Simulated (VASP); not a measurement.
# MnCO3 (Rhodochrosite): cell size against the level of theory, part 4 of 4

Which functional gives the lattice of MnCO3 (Rhodochrosite) as experiment finds it, and is a dearer one worth its cost? The start is a cell from a database of measured crystal structures.

VASP 6.6.1, plane waves and PAW; the level of theory is named at each step.

Still holding for the runs below: The magnetic state follows from one typed start and may not be the lowest. The valence top and the conduction bottom belong to opposite spins.

So far. Step 5 (Relaxation with r2SCAN + rVV10): It ends at 10.12 Å³/atom, -1.6 % from the start, with -0.09 GPa left. The conventional cell has a = 4.769 and c = 15.409 Å. Against plain r2SCAN, the dispersion term moves a by -0.2 % and c by -0.8 %. Step 6 (Relaxation with r2SCAN + D4): It ends at 10.15 Å³/atom, -1.3 % from the start, with -0.11 GPa left. The conventional cell has a = 4.771 and c = 15.448 Å. Against plain r2SCAN, the dispersion term moves a by -0.1 % and c by -0.6 %.

## Step 7: Relaxation with PBEsol + D3(BJ)

This step: PBEsol with D3(BJ), spin-polarised from a ferromagnetic start; plane waves and PAW (Mn_pv, C, O) (VASP 6.6.1).

D3 with Becke-Johnson damping keeps a finite attraction at short range.

The input, INCAR:

```
SYSTEM = MnCO3
PREC = Accurate
ENCUT = 560
EDIFF = 1E-06
NELM = 100
ISMEAR = -1
SIGMA = 0.05
LREAL = .FALSE.
ALGO = Normal
GGA = PS
IVDW = 12
NBANDS = 55
ISPIN = 2
MAGMOM = 4 4 0 0 0 0 0 0 0 0
LASPH = .TRUE.
LMAXMIX = 4
LORBIT = 11
LWAVE = .FALSE.
LCHARG = .FALSE.
KPAR = 8
IBRION = 2
NSW = 60
ISIF = 3
EDIFFG = -0.01
```

The input, POSCAR:

```
MnCO3
1.0
    2.3865000000      4.1335392522      0.0000000000
   -2.3865000000      4.1335392522      0.0000000000
    0.0000000000     -2.7556928348      5.2140000000
Mn C O
2 2 6
Direct
    0.0000000000      0.0000000000      0.0000000000
    0.5000000000      0.5000000000      0.5000000000
    0.2500000000      0.2500000000      0.7500000000
    0.7500000000      0.7500000000      0.2500000000
    0.5195000000      0.9805000000      0.7500000000
    0.2500000000      0.5195000000      0.7500000000
    0.9805000000      0.2500000000      0.7500000000
    0.4805000000      0.0195000000      0.2500000000
    0.7500000000      0.4805000000      0.2500000000
    0.0195000000      0.7500000000      0.2500000000
```

The input, KPOINTS:

```
Automatic mesh
0
Gamma
6 6 6
0 0 0
```

The projector-augmented-wave data sets are Mn_pv, C and O (PBE family, release 64).

Run with:

```
$ mpirun -np 8 vasp_std
```

Output:

```text
[... set-up lines as in an earlier step ...]
 entering main loop
       N       E                     dE             d eps       ncg     rms          rms(c)
[... 16 cycles as in an earlier step ...]
   1 F= -.85338714E+02 E0= -.85338714E+02  d E =-.853387E+02  mag=    10.0000
[... from here on, the cycles between the ionic steps are left out ...]
   2 F= -.85276627E+02 E0= -.85276627E+02  d E =0.620869E-01  mag=    10.0000
   3 F= -.85371110E+02 E0= -.85371110E+02  d E =-.323963E-01  mag=    10.0000
   4 F= -.85403779E+02 E0= -.85403779E+02  d E =-.326685E-01  mag=    10.0000
   5 F= -.85405003E+02 E0= -.85405003E+02  d E =-.338925E-01  mag=    10.0000
   6 F= -.85404993E+02 E0= -.85404993E+02  d E =-.338829E-01  mag=    10.0000
   7 F= -.85405733E+02 E0= -.85405733E+02  d E =-.740293E-03  mag=    10.0000
   8 F= -.85406141E+02 E0= -.85406141E+02  d E =-.114847E-02  mag=    10.0000
   9 F= -.85406362E+02 E0= -.85406362E+02  d E =-.220081E-03  mag=    10.0000
  10 F= -.85406886E+02 E0= -.85406886E+02  d E =-.744497E-03  mag=    10.0000
  11 F= -.85407265E+02 E0= -.85407265E+02  d E =-.112342E-02  mag=    10.0000
  12 F= -.85407333E+02 E0= -.85407333E+02  d E =-.685413E-04  mag=    10.0000
  13 F= -.85407488E+02 E0= -.85407488E+02  d E =-.223469E-03  mag=    10.0000
  14 F= -.85407555E+02 E0= -.85407555E+02  d E =-.289994E-03  mag=    10.0000
  15 F= -.85407562E+02 E0= -.85407562E+02  d E =-.297466E-03  mag=    10.0000
  16 F= -.85407564E+02 E0= -.85407564E+02  d E =-.299300E-03  mag=    10.0000
  17 F= -.85407570E+02 E0= -.85407570E+02  d E =-.571753E-05  mag=    10.0000
 trial-energy change:   -0.000006  1 .order   -0.000007   -0.000020    0.000007
 step:   0.2496(harm=  0.2496)  dis= 0.00017  next Energy=   -85.407572 (dE=-0.755E-05)
 reached required accuracy - stopping structural energy minimisation
```

The job ended after 5.5 min (8 MPI ranks of Intel Xeon 6975P-C (Granite Rapids), shared host; peak memory 4.5 GiB).

Parts of OUTCAR (step 7):

```text
 Edisp (eV)   -1.30880

 Edisp (eV)   -1.30883

  Total      -0.02633    -0.02633     0.00261     0.00000     0.00000     0.00000
  in kB      -0.42573    -0.42573     0.04226     0.00000     0.00000     0.00000
  external pressure =       -0.27 kB  Pullay stress =        0.00 kB

 POSITION                                       TOTAL-FORCE (eV/Angst)
 -----------------------------------------------------------------------------------
     -0.00000      0.00000      0.00000        -0.000000     -0.000000     -0.000000
      0.00000      2.74128      2.53782         0.000000     -0.000000     -0.000000
      0.00000      0.00000      3.80672        -0.000000     -0.000000      0.000000
      0.00000      5.48255      1.26891        -0.000000     -0.000000     -0.000000
     -1.07993      4.11192      3.80672        -0.003762     -0.000000     -0.000000
     -0.64704      1.12071      3.80672         0.001881     -0.003258      0.000000
      1.72697      2.99120      3.80672         0.001881      0.003258     -0.000000
      1.07993      1.37064      1.26891         0.003762     -0.000000      0.000000
      0.64704      4.36184      1.26891        -0.001881      0.003258     -0.000000
     -1.72697      2.49135      1.26891        -0.001881     -0.003258      0.000000
 -----------------------------------------------------------------------------------
    total drift:                                0.000000      0.000000     -0.000000

  FREE ENERGIE OF THE ION-ELECTRON SYSTEM (eV)
  ---------------------------------------------------
  free  energy   TOTEN  =       -85.4075698957 eV

  energy  without entropy=      -85.4075698565  energy(sigma->0) =      -85.40756988

 magnetization (x)
# of ion       s       p       d       tot
------------------------------------------
    1        0.023   0.024   4.448   4.494
    2        0.023   0.024   4.448   4.494
    3        0.006   0.037   0.000   0.042
    4        0.006   0.037   0.000   0.042
    5        0.010   0.050   0.000   0.060
    6        0.010   0.050   0.000   0.060
    7        0.010   0.050   0.000   0.060
    8        0.010   0.050   0.000   0.060
    9        0.010   0.050   0.000   0.060
   10        0.010   0.050   0.000   0.060
--------------------------------------------------
tot          0.114   0.424   8.896   9.433

[... 2 parts as in an earlier step ...]

[... 2 further parts left out ...]
[key lines of the parts left out:]
E-fermi :   5.8792
```

Spin moment in the PAW sphere by atom:

| atom | spin moment in the PAW sphere (μB) |
| --- | --- |
| Mn1 | 4.49 |
| Mn2 | 4.49 |
| C3 | 0.04 |
| C4 | 0.04 |
| O5 | 0.06 |
| O6 | 0.06 |
| O7 | 0.06 |
| O8 | 0.06 |
| O9 | 0.06 |
| O10 | 0.06 |

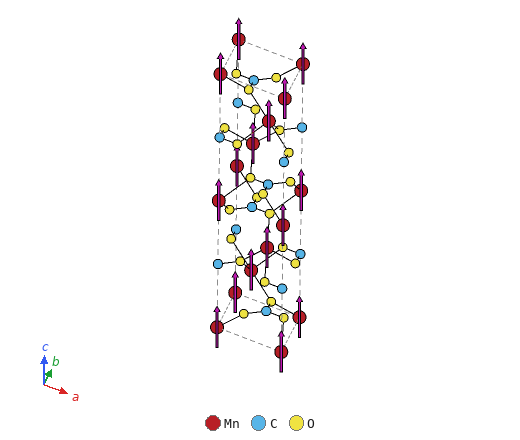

Spin moment in the PAW sphere as arrows, the longest 4.49 μB. Up and down stand for the sign. Arrows give size and sign along the axis of quantisation, drawn up and down the page. Bonds to atoms that aren't drawn are left out. Some periodic images of atoms are drawn too.

It ends at 9.909 Å³/atom, -3.7 % from the start, with -0.03 GPa left. The conventional cell has a = 4.748 and c = 15.227 Å. Against plain PBEsol, the dispersion term moves a by -0.3 % and c by -1.3 %.

## Step 8: Relaxation with optB86b-vdW

This step: optB86b-vdW, spin-polarised from a ferromagnetic start; plane waves and PAW (Mn_pv, C, O) (VASP 6.6.1).

optB86b-vdW pairs nonlocal correlation with a less repulsive exchange of B86b form.

INCAR, as its differences from that of step 7:

```diff
@@ -9,4 +9,8 @@
 ALGO = Normal
-GGA = PS
-IVDW = 12
+GGA = MK
+AGGAC = 0
+LUSE_VDW = .TRUE.
+PARAM1 = 0.1234
+PARAM2 = 1
+LASPH = .TRUE.
 NBANDS = 55
@@ -14,3 +18,2 @@
 MAGMOM = 4 4 0 0 0 0 0 0 0 0
-LASPH = .TRUE.
 LMAXMIX = 4
```

POSCAR is that of step 7.

KPOINTS is that of step 7.

Run with:

```
$ mpirun -np 8 vasp_std
```

Output:

```text
[banner, memory and clock lines left out]
running    8 mpi-ranks, on    1 nodes
[...]
[... a notice as in an earlier step ...]

 [... a notice as in an earlier step ...]

 [... a notice as in an earlier step ...]

 LDA part: xc-table for (Slater+PW92), standard interpolation
 POSCAR, INCAR and KPOINTS ok, starting setup
[...]
entering main loop
       N       E                     dE             d eps       ncg     rms          rms(c)
DAV:   1     0.832138641213E+03    0.83214E+03   -0.38054E+04  7200   0.147E+03
DAV:   2     0.136012983045E+02   -0.81854E+03   -0.75657E+03  7124   0.428E+02
DAV:   3    -0.682663932121E+02   -0.81868E+02   -0.79631E+02  8101   0.148E+02
DAV:   4    -0.701472298813E+02   -0.18808E+01   -0.18600E+01  8360   0.230E+01
[...]
DAV:  14    -0.622690331082E+02   -0.20556E-04   -0.10099E-05  7923   0.160E-02    0.969E-03
DAV:  15    -0.622690366895E+02   -0.35813E-05   -0.23301E-06  7133   0.670E-03    0.298E-03
DAV:  16    -0.622690360479E+02    0.64165E-06   -0.16570E-07  5181   0.223E-03
   1 F= -.62269036E+02 E0= -.62269036E+02  d E =-.622690E+02  mag=    10.0000
[... from here on, the cycles between the ionic steps are left out ...]
   2 F= -.61917534E+02 E0= -.61917534E+02  d E =0.351502E+00  mag=    10.0000
   3 F= -.62304410E+02 E0= -.62304410E+02  d E =-.353739E-01  mag=    10.0000
   4 F= -.62304447E+02 E0= -.62304447E+02  d E =-.354105E-01  mag=    10.0000
   5 F= -.62308511E+02 E0= -.62308511E+02  d E =-.406480E-02  mag=    10.0000
   6 F= -.62309154E+02 E0= -.62309154E+02  d E =-.470773E-02  mag=    10.0000
   7 F= -.62309604E+02 E0= -.62309604E+02  d E =-.449333E-03  mag=    10.0000
   8 F= -.62310187E+02 E0= -.62310187E+02  d E =-.103292E-02  mag=    10.0000
   9 F= -.62310347E+02 E0= -.62310347E+02  d E =-.159900E-03  mag=    10.0000
  10 F= -.62310364E+02 E0= -.62310364E+02  d E =-.176889E-03  mag=    10.0000
[...]
reached required accuracy - stopping structural energy minimisation
```

It took 16 min on 8 MPI ranks; peak memory 7.3 GiB; 2 h of CPU time.

Parts of OUTCAR (step 8):

```text
  Total        0.0157834      0.0157834      0.0019050      0.0000000      0.0000000      0.0000000
  in kB        0.2477243      0.2477243      0.0298993      0.0000000      0.0000000      0.0000000
  external PRESSURE =       0.1751160 kB  Pullay stress =       0.0000000 kB

 POSITION                                       TOTAL-FORCE (eV/Angst)
 -----------------------------------------------------------------------------------
     -2.39329      4.14530     -0.00000        -0.000000     -0.000000      0.000000
      0.00000      2.76354      2.57236        -0.000000     -0.000000      0.000000
      0.00000      0.00000      3.85854        -0.000000     -0.000000     -0.000000
      0.00000      5.52707      1.28618        -0.000000     -0.000000     -0.000000
     -1.09365      4.14530      3.85854         0.001236     -0.000000     -0.000000
     -0.64982      1.12552      3.85854        -0.000618      0.001070     -0.000000
      1.74347      3.01978      3.85854        -0.000618     -0.001070      0.000000
      1.09365      1.38177      1.28618        -0.001236     -0.000000      0.000000
      0.64982      4.40155      1.28618         0.000618     -0.001070      0.000000
     -1.74347      2.50729      1.28618         0.000618      0.001070     -0.000000
 -----------------------------------------------------------------------------------
    total drift:                               -0.000000      0.000000      0.000000

  FREE ENERGIE OF THE ION-ELECTRON SYSTEM (eV)
  ---------------------------------------------------
  free  energy   TOTEN  =       -62.3103640734 eV

  energy  without entropy=      -62.3103640546  energy(sigma->0) =      -62.31036406

 magnetization (x)
# of ion       s       p       d       tot
------------------------------------------
    1        0.021   0.021   4.466   4.508
    2        0.021   0.021   4.466   4.508
    3        0.005   0.033   0.000   0.038
    4        0.005   0.033   0.000   0.038
    5        0.009   0.049   0.000   0.058
    6        0.009   0.049   0.000   0.058
    7        0.009   0.049   0.000   0.058
    8        0.009   0.049   0.000   0.058
    9        0.009   0.049   0.000   0.058
   10        0.009   0.049   0.000   0.058
--------------------------------------------------
tot          0.107   0.404   8.933   9.443

[... 2 parts as in an earlier step ...]

[... 2 further parts left out ...]
[key lines of the parts left out:]
E-fermi :   5.4646
```

It ends at 10.21 Å³/atom, -0.8 % from the start, with 0.02 GPa left. The conventional cell has a = 4.787 and c = 15.434 Å.

## Step 9: Relaxation with vdW-DF-cx

This step: vdW-DF-cx, spin-polarised from a ferromagnetic start; plane waves and PAW (Mn_pv, C, O) (VASP 6.6.1).

vdW-DF-cx takes its exchange from the same plasmon model as its correlation.

INCAR, as its differences from that of step 8:

```diff
@@ -9,7 +9,5 @@
 ALGO = Normal
-GGA = MK
+GGA = CX
 AGGAC = 0
 LUSE_VDW = .TRUE.
-PARAM1 = 0.1234
-PARAM2 = 1
 LASPH = .TRUE.
```

POSCAR is that of step 8.

KPOINTS is that of step 8.

Run with:

```
$ mpirun -np 8 vasp_std
```

Output:

```text
[... set-up lines as in an earlier step ...]
 entering main loop
       N       E                     dE             d eps       ncg     rms          rms(c)
DAV:   1     0.830926446828E+03    0.83093E+03   -0.38012E+04  7200   0.147E+03
DAV:   2     0.135518662916E+02   -0.81737E+03   -0.75539E+03  7139   0.427E+02
DAV:   3    -0.680630456309E+02   -0.81615E+02   -0.79378E+02  8101   0.148E+02
DAV:   4    -0.699335269433E+02   -0.18705E+01   -0.18516E+01  8336   0.229E+01
[...]
DAV:  14    -0.624897266166E+02   -0.28395E-04   -0.16271E-05  7961   0.191E-02    0.112E-02
DAV:  15    -0.624897310258E+02   -0.44092E-05   -0.42095E-06  7269   0.900E-03    0.318E-03
DAV:  16    -0.624897305480E+02    0.47780E-06   -0.34296E-07  5539   0.344E-03
   1 F= -.62489731E+02 E0= -.62489731E+02  d E =-.624897E+02  mag=    10.0000
[... from here on, the cycles between the ionic steps are left out ...]
   2 F= -.62162917E+02 E0= -.62162917E+02  d E =0.326813E+00  mag=    10.0000
   3 F= -.62524733E+02 E0= -.62524733E+02  d E =-.350026E-01  mag=    10.0000
   4 F= -.62524761E+02 E0= -.62524761E+02  d E =-.350308E-01  mag=    10.0000
   5 F= -.62532580E+02 E0= -.62532580E+02  d E =-.781825E-02  mag=    10.0000
   6 F= -.62533563E+02 E0= -.62533563E+02  d E =-.880190E-02  mag=    10.0000
   7 F= -.62534045E+02 E0= -.62534045E+02  d E =-.482028E-03  mag=    10.0000
   8 F= -.62534682E+02 E0= -.62534682E+02  d E =-.111887E-02  mag=    10.0000
   9 F= -.62534857E+02 E0= -.62534857E+02  d E =-.175205E-03  mag=    10.0000
  10 F= -.62534954E+02 E0= -.62534954E+02  d E =-.272215E-03  mag=    10.0000
[...]
reached required accuracy - stopping structural energy minimisation
```

Elapsed: 16 min, on 8 MPI ranks; peak memory 7.4 GiB.

From OUTCAR (step 9):

```text
  Total        0.0357481      0.0357481      0.0060613      0.0000000      0.0000000      0.0000000
  in kB        0.5644737      0.5644737      0.0957102      0.0000000      0.0000000      0.0000000
  external PRESSURE =       0.4082192 kB  Pullay stress =       0.0000000 kB

 POSITION                                       TOTAL-FORCE (eV/Angst)
 -----------------------------------------------------------------------------------
     -0.00000      0.00000      0.00000        -0.000000     -0.000000      0.000000
      0.00000      2.75877      2.56572        -0.000000      0.000000      0.000000
      0.00000     -0.00000      3.84858        -0.000000      0.000000     -0.000000
      0.00000      5.51753      1.28286        -0.000000      0.000000      0.000000
     -1.08992      4.13815      3.84858         0.001528     -0.000000     -0.000000
     -0.64962      1.12518      3.84858        -0.000764      0.001324      0.000000
      1.73954      3.01297      3.84858        -0.000764     -0.001324     -0.000000
      1.08992      1.37938      1.28286        -0.001528     -0.000000      0.000000
      0.64962      4.39235      1.28286         0.000764     -0.001324     -0.000000
     -1.73954      2.50456      1.28286         0.000764      0.001324      0.000000
 -----------------------------------------------------------------------------------
    total drift:                                0.000000      0.000000     -0.000000

  FREE ENERGIE OF THE ION-ELECTRON SYSTEM (eV)
  ---------------------------------------------------
  free  energy   TOTEN  =       -62.5349542901 eV

  energy  without entropy=      -62.5349542767  energy(sigma->0) =      -62.53495428

 magnetization (x)
# of ion       s       p       d       tot
------------------------------------------
    1        0.022   0.022   4.465   4.509
    2        0.022   0.022   4.465   4.509
    3        0.005   0.033   0.000   0.039
    4        0.005   0.033   0.000   0.039
    5        0.009   0.046   0.000   0.055
    6        0.009   0.046   0.000   0.055
    7        0.009   0.046   0.000   0.055
    8        0.009   0.046   0.000   0.055
    9        0.009   0.046   0.000   0.055
   10        0.009   0.046   0.000   0.055
--------------------------------------------------
tot          0.106   0.390   8.930   9.426

[... 2 parts as in an earlier step ...]

[... 2 further parts left out ...]
[key lines of the parts left out:]
E-fermi :   5.5933
```

It ends at 10.15 Å³/atom, -1.4 % from the start, with 0.04 GPa left. The conventional cell has a = 4.778 and c = 15.394 Å.

## Step 10: The cells as a table

This step: relaxed cells at several levels; plane waves and PAW (VASP 6.6.1).

This step runs nothing: it gathers the runs above.

Lengths are those of the conventional cell; cost is the wall time of each run, as given at its step, times its ranks, without the set-up around it. Results by level, by row:

| level | volume (Å³/atom) | change from the start (%) | a (Å) | c (Å) | largest site moment (μB) | cost (core minutes) |
| --- | --- | --- | --- | --- | --- | --- |
| LDA | 9.63 | -6.4 | 4.713 | 15.01 | 4.444 | 33.9 |
| PBEsol | 10.1 | -1.8 | 4.763 | 15.43 | 4.503 | 37.3 |
| r2SCAN | 10.24 | -0.5 | 4.778 | 15.54 | 4.583 | 119 |
| r2SCAN + rVV10 | 10.12 | -1.6 | 4.769 | 15.41 | 4.576 | 231 |
| r2SCAN + D4 | 10.15 | -1.3 | 4.771 | 15.45 | 4.58 | 93.3 |
| PBEsol + D3(BJ) | 9.91 | -3.7 | 4.748 | 15.23 | 4.494 | 43.9 |
| optB86b-vdW | 10.21 | -0.8 | 4.787 | 15.43 | 4.508 | 128 |
| vdW-DF-cx | 10.15 | -1.4 | 4.778 | 15.39 | 4.509 | 125 |

## Step 11: Summary of results

| Quantity | Value |
| --- | --- |
| volume, LDA | 9.625 Å³/atom |
| volume, PBEsol | 10.10 Å³/atom |
| volume, r2SCAN | 10.24 Å³/atom |
| volume, r2SCAN + rVV10 | 10.12 Å³/atom |
| volume, r2SCAN + D4 | 10.15 Å³/atom |
| volume, PBEsol + D3(BJ) | 9.909 Å³/atom |
| volume, optB86b-vdW | 10.21 Å³/atom |
| volume, vdW-DF-cx | 10.15 Å³/atom |

For MnCO3 (Rhodochrosite) the levels give volumes between 9.625 Å³/atom (LDA) and 10.24 Å³/atom (r2SCAN), a spread of 6.4 %, while the cost of the finished runs spans a factor of 6.8. Against the volume of the start, a cell from experiment, r2SCAN comes nearest (-0.5 %) and LDA lies farthest (-6.4 %); thermal expansion is in that cell alone. Within 2 % of it: PBEsol, r2SCAN, r2SCAN + rVV10, r2SCAN + D4, optB86b-vdW and vdW-DF-cx. The costs hold the number of ionic steps as well as the price of the functional. Against the listed lengths the levels give a from -1.3 % to +0.3 % and c from -4.0 % to -0.7 %. Adding rVV10 to r2SCAN changes the volume by -1.2 % (a by -0.2 % and c by -0.8 %). Adding D4 to r2SCAN changes the volume by -0.9 % (a by -0.1 % and c by -0.6 %). Adding D3(BJ) to PBEsol changes the volume by -1.9 % (a by -0.3 % and c by -1.3 %). Within 0.02 Å all end in space group R-3c; the runs can't lower the symmetry of the start. Only the typed magnetic starts were tried, so the magnetic ground state may differ and with it the other results. Each is a single relaxation on the plane waves of the start cell, so larger changes of volume carry a basis-set error that was not tested here. Zero-point and thermal expansion are not included.

[Lines on the potential files, build, host, timing and source positions are cut from VASP's logs without a mark.]

[Logs are printed without paths, hosts, clocks, repeated set-up lines and the standing remarks that a program may print on its own settings, such as how far it seeks lower states.]

[Hosts, paths, dates, database ids (printed as entryN), source tags and the programs' standing remarks are cut or masked in the printed files.]

[A measured line is paired with the nearest computed mode of its activity, which favours agreement.]

[In band tables of VASP the shares of atoms and orbitals are scaled to a sum of 1 inside the atoms' spheres.]
